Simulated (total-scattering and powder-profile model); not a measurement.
# KPb: the same powder, randomly packed and textured

KPb in the tetragonal space group I4₁/acd; a = 11.532 Å and c = 18.868 Å. The lines were simulated for Cu Kα₁ and Kα₂ radiation, once for crystallites that point in all directions alike and once for a sample with a preferred orientation. Lines that stand closer than their width are drawn as one, and each pattern is scaled to its own strongest.

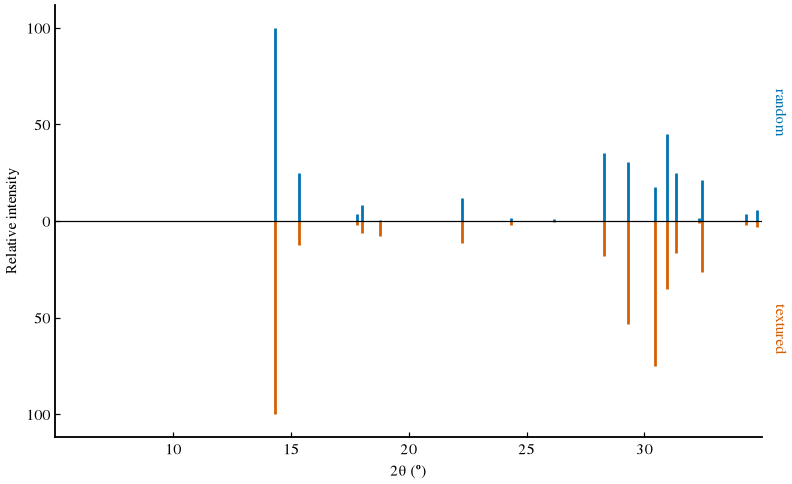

The clearest sign is the peak at 30.4°, (116): 18 % of the strongest in the random powder, 75 % in the textured one. The texture follows the March–Dollase function with parameter 0.5, under 1: crystallites lie mostly with (001) planes parallel to the sample's surface, as plates do, and reflections of planes near to them gain. Positions don't change, so such a pattern still fits the lattice but not the intensities that the structure alone would give.
